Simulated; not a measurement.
# Neighbours in LaPd₂Ge₂, shell by shell

LaPd₂Ge₂ (space group I4/mmm, No. 139), a = 4.368 Å and c = 10.083 Å. Cell and atoms were relaxed with r²SCAN with rVV10 dispersion.

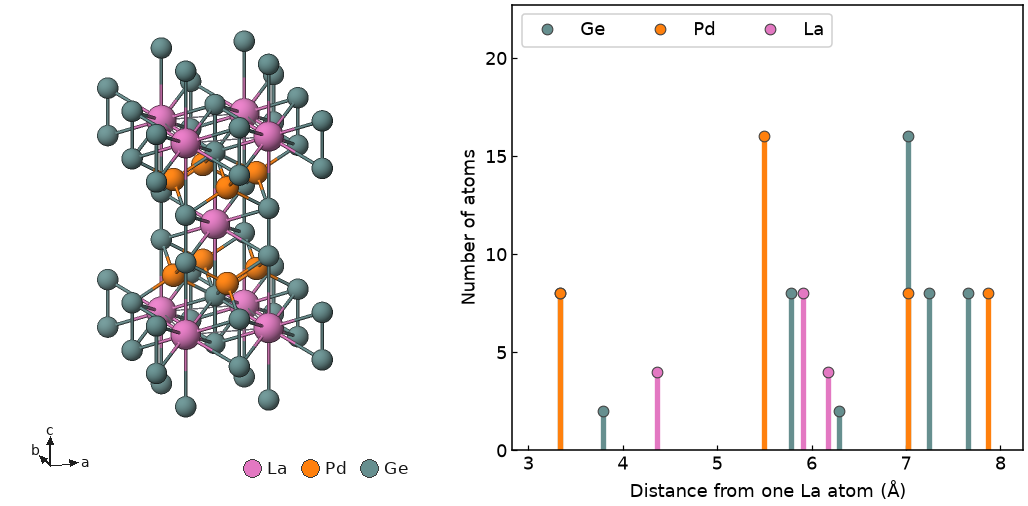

Counting outward from one La, the atoms come in shells: 8 Ge at 3.33 Å, 8 Pd at 3.34 Å, 2 Ge at 3.79 Å and 4 La at 4.37 Å. A pair distribution function has its peaks at these distances, each broadened by the atoms' motion. The nearest other La atoms lie 4.37 Å away, 1.31 times as far as the first shell.

```
distance (Å)  element  atoms
       3.331       Ge      8
       3.335       Pd      8
       3.792       Ge      2
       4.368       La      4
       5.495       Pd     16
       5.784       Ge      8
       5.912       La      8
       6.177       La      4
       6.291       Ge      2
       7.018       Ge     16
       7.020       Pd      8
       7.248       Ge      8
       7.658       Ge      8
       7.871       Pd      8
```

Cost of the run (cell relaxation, r2SCAN+rVV10, LaGe2Pd2, 5 atoms, k-mesh 10×10×10, cutoff 500 eV): 32 s of wall time on 8 threads of Arm Neoverse V2, shared host.
